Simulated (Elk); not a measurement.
ZrSeS (slab)

Input

```
tasks
  0
  33
  43
  53

xctype
  20

rgkmax
  8.0

gmaxvr
  14.0

lmaxapw
  9

lmaxo
  8

nrmtscf
  1.5

nempty
  8

epspot
  1e-06

epsengy
  1e-05

maxscl
  120

stype
  3

swidth
  0.001837466

tforce
  .true.

plot3d
  0 0 0
  1 0 0
  0 1 0
  0 0 1
  14 14 87

tshift
  .false.

sppath
  './'

avec
  7.08651800685 0.00000000000 0.00000000000
  -3.54325900356 6.13710461828 0.00000000000
  0.00000000000 0.00000000000 45.79204903150

atoms
  3
  'Se.in'
  2
  0.3333333300 0.6666666600 0.3095066990   0.000 0.000 0.000
  0.3333333300 0.6666666600 0.5668025434   0.000 0.000 0.000
  'Zr.in'
  2
  0.6666666700 0.3333333400 0.3761800593   0.000 0.000 0.000
  0.6666666700 0.3333333400 0.6334759038   0.000 0.000 0.000
  'S.in'
  2
  0.0000000000 0.0000000000 0.4331974566   0.000 0.000 0.000
  0.0000000000 0.0000000000 0.6904933010   0.000 0.000 0.000

ngridk
  6 6 1
```

Command:

```sh
OMP_NUM_THREADS=8 elk
```

Computed with Kohn-Sham DFT of a periodic cell, PBE, APW+lo (Elk 11.2.3 (patched build)).

> Predict the electron density and electron localisation function between the atoms.

Zr–Se (2.70 Å): ρ is about 0.39 e/Å³ halfway; the ELF peaks at about 0.75 in the valence shell of Se, 1.1 Å from its nucleus, and is about 0.45 at the midpoint.

> Metal or insulator at this level of theory?

It is gapped, with a Kohn–Sham gap of 0.74 eV on the k-point mesh (the band edges may lie off the mesh, which would make the gap smaller).

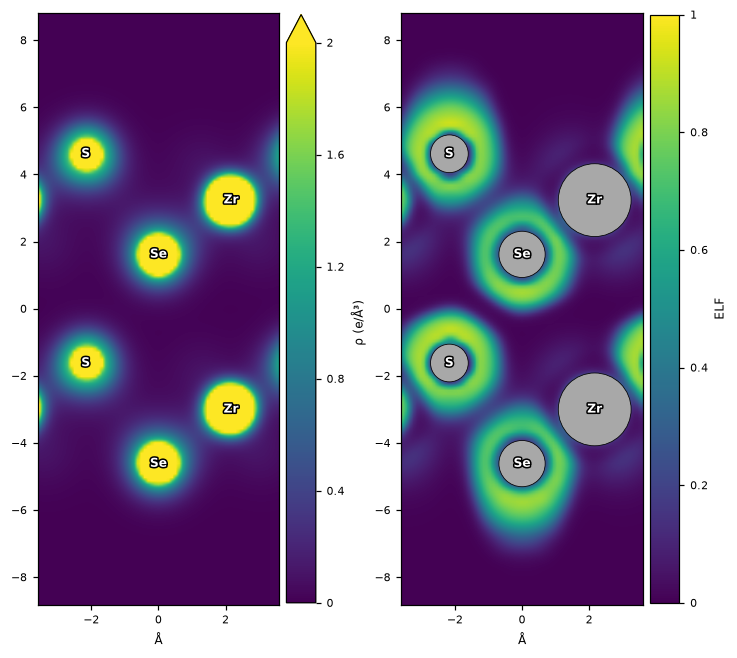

Computed electron density and electron localisation function on the (110) plane of the calculation cell, a cut from vacuum to vacuum, in this order. Grey discs cover the atomic cores in the ELF map. 

The calculation treats all electrons.

Time and hardware: the PBE single point behind this (6 atoms in its input) needed 3.9 min of wall time on 8 threads of Arm Neoverse V2. The host was shared with other jobs, which can slow a run.
